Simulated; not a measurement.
# CaO (Fm-3m): Sn_Ca, q = −1, part 2 of 2

Wanted: the geometry of Sn_Ca at charge −1 in CaO (Fm-3m), and the states that it brings. We take a cell of 54 host atoms with 1 Ca taken out and 1 Sn put in.

Plane-wave PAW DFT, r2SCAN; relaxation and single points of a defect supercell at fixed charge in a uniform background.

So far: The structure; Relaxing the atoms, r2SCAN.

## (2) Relaxing the atoms, r2SCAN (continued)

Level of this step: plane-wave PAW DFT, r2SCAN; relaxation of all atoms of a defect supercell at fixed charge in a uniform background; PAW set soft_1.

The steps of the relaxation:

```
step  energy less that of the first step (eV)  largest force component (eV/Å)
   1                                   0.0000                          1.1786
   2                                  -0.1222                          1.0225
   3                                  -0.8484                          0.1095
   4                                  -0.8567                          0.0348
   5                                  -0.8562                          0.0483
   6                                  -0.8579                          0.0031
```

Relaxation step 5 was tried and not accepted.

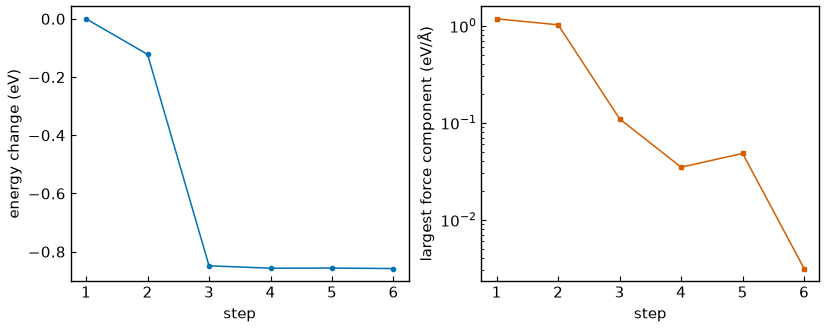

Energy and largest force along the relaxation.

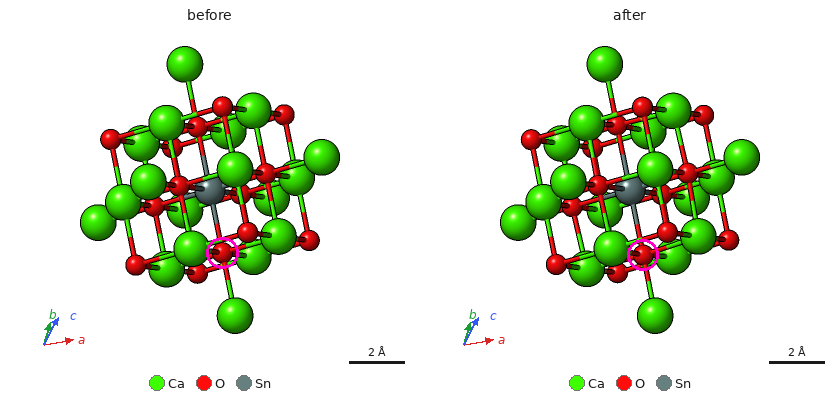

Before and after: the atoms that start within 5 Å of the centre. O44, which moves most, is ringed if it is among them.

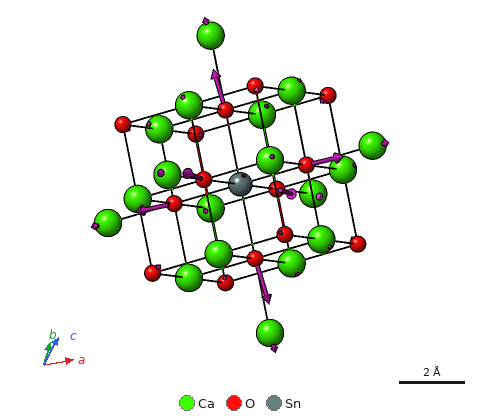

Displacements in the relaxation from the typed sites near the centre, exaggerated, the mean shift taken out; the longest in the cell stands for 0.10 Å.

The atoms that moved most (Å, from the sites as typed, ahead of the random displacement, the mean shift of all atoms taken out):

```
atom      dx      dy      dz  length
 O44  -0.100   0.007   0.008   0.100
 O28   0.008   0.007  -0.098   0.098
 O32   0.008  -0.096   0.008   0.097
 O46  -0.005   0.092  -0.006   0.092
 O50  -0.006  -0.006   0.090   0.090
 O34   0.088  -0.006  -0.006   0.088
 Ca7  -0.023   0.001   0.001   0.023
Ca19   0.001  -0.022   0.001   0.022
```

The largest force component ends at 0.0031 eV/Å, within the tolerance of 0.02 eV/Å. The energy fell by 0.86 eV, counted from the randomly displaced start.

Neighbours of Sn51 at the end:

```
atom  distance (Å)
 O34         2.480
 O50         2.483
 O46         2.488
 O32         2.495
 O28         2.500
 O44         2.503
Ca39         3.393
Ca53         3.394
Ca15         3.395
Ca21         3.399
Ca37         3.399
Ca33         3.400
Ca35         3.400
Ca49         3.400
Ca13         3.401
Ca45         3.401
```

## (3) Single point

The relaxed structure is kept and the sampling changed to a 2×2×2 shifted mesh. This run also reports how far each state near the gap is spread, and the spin density at the nuclei.

The sampling is now a 2×2×2 shifted mesh.

Contents of qm1_M1.point/input.yaml:

```yaml
crystal:
  checkpoint: "../qm1_M1.relax.run"
  host: checkpoint
total_charge: -1
basis:
  ecutwfc: 500
  xc_grid: 2
hamiltonian:
  xc: r2scan
  pseudopotentials: { kind: paw, paw: { folder: soft_1 } }
kpoints:
  mp_grid: { grid: [2, 2, 2], shift: [0.5, 0.5, 0.5] }
magnetization:
  spin_polarized: true
  initial_magnetization: 1
  spin_locking: { lock_magnetization: hard }
scf:
  occupations: { method: fermi_dirac, width: 0.01 }
  max_iter: 100
output:
  forces: true
  eigenvalues: true
  charged_corrections:
    epsilon: 3.85
    static_epsilon: 16.67
    defect_position: [0.666667, 0.666667, 0.333333]
  eigenstates: { localisation: true }
  populations: true
  efg: {}
  band_densities: [{ bands: [v1, v1] }, { bands: [c1, c1] }]
  write_density: true
  write_potential: true
  volumetric_format: npy
checkpoint:
  read: "../qm1_M1.relax.run"
  write: "../qm1_M1.point.run"
  compress: false
  write_wavefunctions: false
  write_every: 100000
```

Started as:

```
$ dft run input.yaml --threads 4 --pin off --max-ram 15073MiB --backend cpu --events-out ev --progress --plain --runs-dir out
```

Numbers of over 12 decimals in the logs are rounded to 6 here.

What it wrote:

```text
[...]
crystal.checkpoint: the structure is that of <dir>, a `relax` run, at its step 6: its result, under r2scan at a charge of -1 e; 54 atoms read, 0 with a starting moment; crystal.structure_sha256 for this input is
Sn: output.efg is read without spin–orbit coupling, which moves field gradients at and beside such atoms by some per cent and up to a factor of two; PAW files take it under magnetization.noncollinear and magnetization.spin_orbit
[...]
Crystal: 54 atoms, lattice volume = 744.345 Å³
Basis set: ecut = 500 eV, 18883 PW (Γ), exchange–correlation on 150×150×150 points (8 copies of the dense FFT grid, shifted against one another)
Bands: 273, of which v1, the nominal top of the filled ones, is band 219 counted from 1 (218 counted from 0)
Symmetry: 1 space group operations
[...]
k-points: 4 of 8 (time reversal used)
[...]
Stability of the state it starts from, as read at its close in the collinear treatment: not read, because the mixer in use, unlike msr1, does not test its closes by its own steps (another_mixer); its run was given moments
Starting moments: Σ|m| = 1 μB on 54 of 54 sites; this step starts from the density that it was given
[...]
SCF iter  10: F=-68840.428880 eV  HF=-68840.428880 eV  |F-HF|=3.38e-9  |Δ(HF+E_count)|=   5.63e-9  Δρ=6.31e-7 (↑6.16e-7 ↓6.31e-7)  dr2=4.62e-9  dr2_τ=2.20e-10  dr2_m=3.62e-11  M=1.000 μB ∫|m|=1.113 μB  ethr=4.27e-12  ⟨swp⟩=6.5  Hψ=10055  notcnv=0
SCF 1 converged in 10 iterations: F = -68840.428880 eV  dr2 = 4.62e-9
[...]
this state was not tested for a lower state beside it, because the mixer in use, unlike msr1, does not test its closes by its own steps (another_mixer; see scf.mixing.algorithm and scf.lower_state_search)
SCF converged after 10 iterations
Magnetization: 1.0000 μB (219.0000 up, 218.0000 down)
Absolute magnetization: 1.1143 μB (∫|ρ↑−ρ↓|, with the PAW one-centre terms)
[...]
Per-site moments (μB) at R_I (Å): [(0.013154, 0.960403), (-0.00114425, 0.983950), (0.016023, 0.988551), [... 51 left out ...]
Free energy (F): -68840.428880 eV
[...]
Internal energy: -68840.428350 eV  (E = F + TS)
E sigma→0 (E₀):  -68840.428615 eV
Entropy (-TS):   -0.000531 eV (-0.010 meV/atom)
Fermi energy:    12.133956 (↑ 12.241274, ↓ 10.711668) eV
[...]
--- Forces (eV/Å), atoms counted from 1 ---
  atom   1  Ca     0.02355099     0.02580146    -0.06198746
  atom   2  O     -0.01888081    -0.01802294     0.03930334
  [... 25 atoms left out ...]
  atom  28  O     -0.02311703    -0.02039991     0.01937891
  [... 3 atoms left out ...]
  atom  32  O     -0.02042865     0.02034584    -0.02226747
  [... 1 atom left out ...]
  atom  34  O     -0.01637300     0.02147020     0.02357585
  [... 2 atoms left out ...]
  atom  37  Ca     0.00051375    -0.00247504     0.00330607
  [... 1 atom left out ...]
  atom  39  Ca     0.01510911    -0.02309913     0.01412561
  [... 4 atoms left out ...]
  atom  44  O      0.02136826    -0.01992948    -0.02607641
  [... 1 atom left out ...]
  atom  46  O      0.02086140    -0.01723892     0.02048975
  [... 2 atoms left out ...]
  atom  49  Ca    -0.02084331    -0.01965676     0.01917078
  atom  50  O      0.02471152     0.02234183    -0.01787053
  atom  51  Sn    -0.00124072     0.00165633    -0.00059316
  [... 3 atoms left out ...]
  max |Σ_I F_I| component: 7.91e-2 eV/Å
--- PAW observables at the nuclei: V_zz in 10²¹ V/m², potentials from the cell's mean, atoms counted from 1 ---
  [... 54 lines on atoms farther from the defect left out ...]
  atom  28  O  V_zz =    +1.603544   η = 0.0014   by run symmetry: allowed
            electrostatic potential = -624.871424 V   contact ρ = 2156.194537 e/Å³   contact ρ_s (e/Å³): all electrons +0.003428, valence +0.002174
  [... 6 lines on atoms farther from the defect left out ...]
  atom  32  O  V_zz =    +1.639715   η = 0.0017   by run symmetry: allowed
[...]
atom  34  O  V_zz =    +1.769405   η = 0.0015   by run symmetry: allowed
[...]
atom  37  Ca V_zz =    +0.379966   η = 0.7662   by run symmetry: allowed
[...]
atom  39  Ca V_zz =    +0.443975   η = 0.0851   by run symmetry: allowed
[...]
atom  44  O  V_zz =    +1.576707   η = 0.0017   by run symmetry: allowed
[...]
atom  46  O  V_zz =    +1.708802   η = 0.0018   by run symmetry: allowed
[...]
atom  49  Ca V_zz =    +0.490718   η = 0.0530   by run symmetry: allowed
[...]
atom  50  O  V_zz =    +1.738827   η = 0.0005   by run symmetry: allowed
[...]
atom  51  Sn V_zz =    -0.625842   η = 0.0163   by run symmetry: allowed
[...]
--- Charged-cell corrections in eV (Makov–Payne, q = -1.000 e, ε = 3.850 of the electrons, 16.670 with the ions) ---
[...]
E_corr1          = +0.595995  (monopole, q²α_M/2εL)
  F Makov-Payne    = n/a  (the rows are of the electrons' constant alone; dft place-levels tells what screens the charge)
[...]
--- Band table (eV; the first three rows and the last of 8) ---
[...]
[... further k-points left out ...]
--- Löwdin populations: 54 sites ---
  site symbol       q [e]    m [muB]
     0     Ca      8.3337     0.0009
     1      O      7.3689    -0.0021
  [... 25 atoms left out ...]
    27      O      7.2585    -0.0003
  [... 3 atoms left out ...]
    31      O      7.2576    -0.0003
  [... 1 atom left out ...]
    33      O      7.2541    -0.0003
  [... 2 atoms left out ...]
    36     Ca      8.3353     0.0009
  [... 1 atom left out ...]
    38     Ca      8.3356     0.0009
  [... 4 atoms left out ...]
    43      O      7.2593    -0.0003
  [... 1 atom left out ...]
    45      O      7.2558    -0.0003
  [... 2 atoms left out ...]
    48     Ca      8.3357     0.0009
    49      O      7.2548    -0.0003
    50     Sn     13.3756     0.0156
  [... 3 atoms left out ...]
  spilling = 0.019708 (of n_electrons = 437.000000)
--- Band densities, each state counted as filled ---
  window                                       electrons  max residual (eV)  cut levels
  bands: [v1, v1]                    1.000000 + 1.000000             3.0e-4           0
  bands: [c1, c1]                    1.000000 + 1.000000             2.8e-4           2
```

Elapsed: 5 min, on 4 threads of Arm Neoverse V1, shared host; peak memory 5.4 GiB.

Under r2SCAN at a 2×2×2 shifted mesh the largest force component on this structure is 0.06 eV/Å.

States next to the filling edge at the first k-point, on the run's own zero (eigenstates.tsv). The participation number counts the atoms that a state is spread over, of 54; bands count from 0.

```
spin  band  energy (eV)  occupation  participation  largest share on  share
down   212        7.130        1.00           26.6               O18   0.06
down   213        7.136        1.00           25.6               O36   0.06
down   214        7.258        1.00           28.3               O40   0.05
down   215        7.420        1.00           28.7               O38   0.04
down   216        7.420        1.00           28.7               O14   0.04
down   217        9.308        1.00            7.2              Sn51   0.27
down   218       12.261        0.00           46.1               Ca5   0.03
down   219       12.329        0.00           45.0               Ca5   0.03
down   220       12.329        0.00           45.0               Ca5   0.03
down   221       12.687        0.00           31.8              Sn51   0.10
down   222       12.779        0.00           44.2              Sn51   0.04
  up   213        7.137        1.00           25.6               O36   0.06
  up   214        7.257        1.00           28.3               O40   0.05
  up   215        7.421        1.00           28.7               O38   0.04
  up   216        7.421        1.00           28.7               O40   0.04
  up   217        9.297        1.00            7.3              Sn51   0.27
  up   218       12.203        0.98           45.9               Ca5   0.03
  up   219       12.287        0.01           45.0               Ca5   0.03
  up   220       12.287        0.01           45.0               Ca5   0.03
  up   221       12.635        0.00           32.3              Sn51   0.10
  up   222       12.739        0.00           44.4              Sn51   0.04
  up   223       12.739        0.00           44.5              Sn51   0.04
```

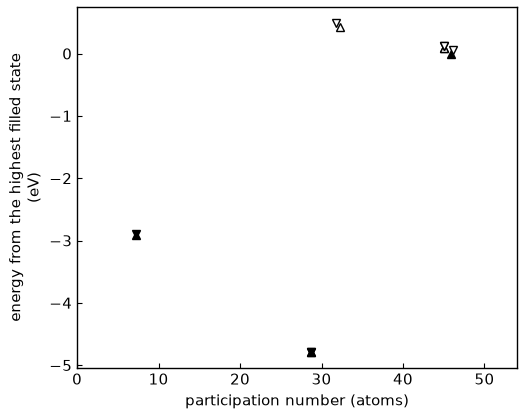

States next to the filling edge at the first k-point: energy against spread. Filled marks are occupied, open marks empty; triangles up and down are the spins.

Valence electrons by atom (Löwdin), nearest atoms first, with the excess over far atoms of the same element, which can also hold differences between inequivalent host sites (the log counts sites from 0):

```
atom  distance from the centre (Å)  electrons  excess
Sn51                          0.01     13.376       -
 O50                          2.48      7.255  -0.114
 O34                          2.49      7.254  -0.115
 O32                          2.49      7.258  -0.112
 O46                          2.49      7.256  -0.113
 O44                          2.50      7.259  -0.110
 O28                          2.50      7.259  -0.111
Ca49                          3.39      8.336   0.000
```

The atoms' spheres hold 0.36 of the 1 μB, none over 0.02 μB.

Isotropic hyperfine couplings from the contact spin densities (Fermi contact term with core polarisation, no dipolar part), the largest:

```
atom  isotope  distance from the centre (Å)  contact spin density (e/Å³)  A (MHz)
Sn51    119Sn                          0.01                       -0.270     67.0
 Ca5     43Ca                          5.87                      -0.0383      1.7
Ca25     43Ca                          5.87                      -0.0383      1.7
 Ca3     43Ca                          5.87                      -0.0376      1.7
Ca17     43Ca                          5.87                      -0.0376      1.7
Ca41     43Ca                          5.87                      -0.0376      1.7
Ca27     43Ca                          5.87                      -0.0375      1.7
Ca31     43Ca                          5.87                      -0.0375      1.7
Ca43     43Ca                          5.87                      -0.0375      1.7
Ca21     43Ca                          3.40                      -0.0317      1.4
```

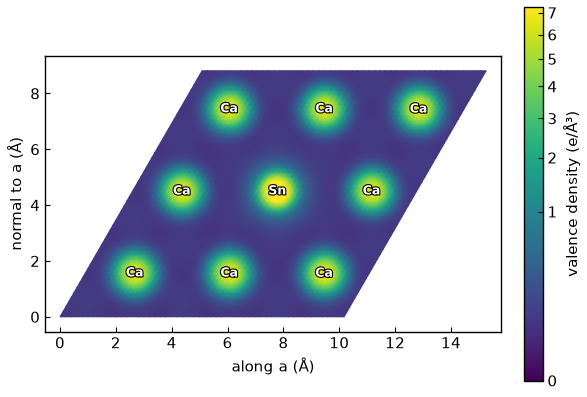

Valence density in the ac plane at fractional y = 0.667, through the centre, with atoms of Ca and Sn within 0.45 Å of it. It is the smooth field of the valence electrons, not physical close to the nuclei. The colour scale is stretched toward low values.

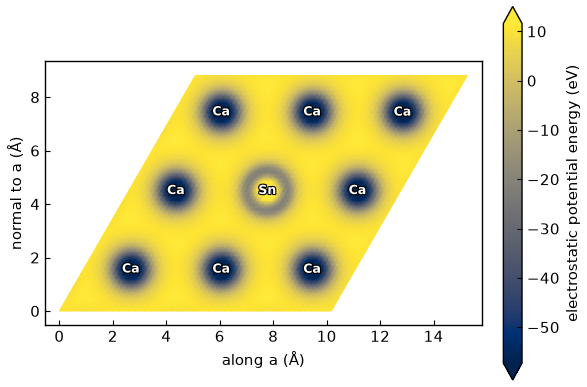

Electrostatic potential energy in the ac plane at fractional y = 0.667, through the centre, with atoms of Ca and Sn within 0.45 Å of it. With pseudopotentials it is smooth inside the atoms' cores, unlike the true potential.

From the caveats of place-levels on the r2SCAN run of this state at a 2×2×2 shifted mesh, each cut to its opening words:

- charge −1 (1 μB): it parts from the run at its places by a charge that spreads by about 3.7 Å along one vector (1.4 Å or more is wide), by its potential at epsilon 3.85, taken [...]
- charge −1 (1 μB): a band-filling correction moves a carrier to the host's band edge, which changes its energy by -0.380 eV
- charge −1 (1 μB): its alignment with the host at atomic sites is doubtful: the cell is too small to show whether the defect's potential has decayed: take a larger one
- charge −1 (1 μB): its moments are held at its close (magnetization.spin_locking), by a field of 0.088 eV a Bohr magneton, and its energy and levels are of the state that this [...]
- charge −1 (1 μB): flagged: stability check not made

## (4) What came out

```yaml
charge: −1
total_moment: 1.00 μB, locked in the input
energy_gained_in_the_first_finished_relaxation_of_this_state_as_set_up: 0.86 eV, from the randomly displaced start
largest_displacement_from_the_ideal_sites: 0.10 Å
neighbours_of_sn51: O 2.48, O 2.48, O 2.49, O 2.50, O 2.50, O 2.50 Å
move_of_sn51_off_its_site: 0.01 Å
states_at_the_filling_edge: highest filled above lowest empty
```

At charge −1 the cell relaxes by 0.86 eV from its start (a figure that depends in part on that start) in its first finished relaxation; after the last one (r2SCAN) atoms stand up to 0.10 Å from the ideal sites. place-levels (r2SCAN) holds charge −1 at 1 μB, and puts (0/−1) at 4.23 eV (with band filling) above the valence top, with a gap of 4.20 eV. The energy fell by 0.858 eV from the randomly displaced start; against the sites as typed, O44 ends farthest off, by 0.10 Å, once the mean shift is taken out. Against a neutral run at the same places, place-levels reads the difference in charge as wide (3.66 Å where it is widest against the cell, wide from 1.44 Å); the carrier so read can be that of either run. Under r2SCAN at a 2×2×2 shifted mesh, the highest filled level lies above the lowest empty one, over k-points or spin channels, under a smearing of 0.01 eV. Under r2SCAN at a 2×2×2 shifted mesh, the place-levels run that reads this state adds a band-filling term of -0.38 eV, which it does where it finds carriers beyond a band edge of the host. Under r2SCAN the spin or a carrier reads as spread out; as far as it is, those hyperfine couplings shrink as the cell grows and aren't those of a centre alone. Keep in mind: r2SCAN makes the gap too small and tends to spread out bound carriers; spin–orbit coupling, which can matter with heavy atoms, is left out.

[Logs are printed without paths, hosts, clocks, repeated set-up lines and the standing remarks that a program may print on its own settings, such as how far it seeks lower states.]

[Hosts, paths, dates, database ids (printed as entryN), source tags and the programs' standing remarks are cut or masked in the printed files.]

[A defect's name tells the site on which it was built; relaxed atoms can leave that site.]

[For some hosts the program warned that the k-mesh of the response run may be too coarse for force constants and the static dielectric constant; such warnings are not shown here.]
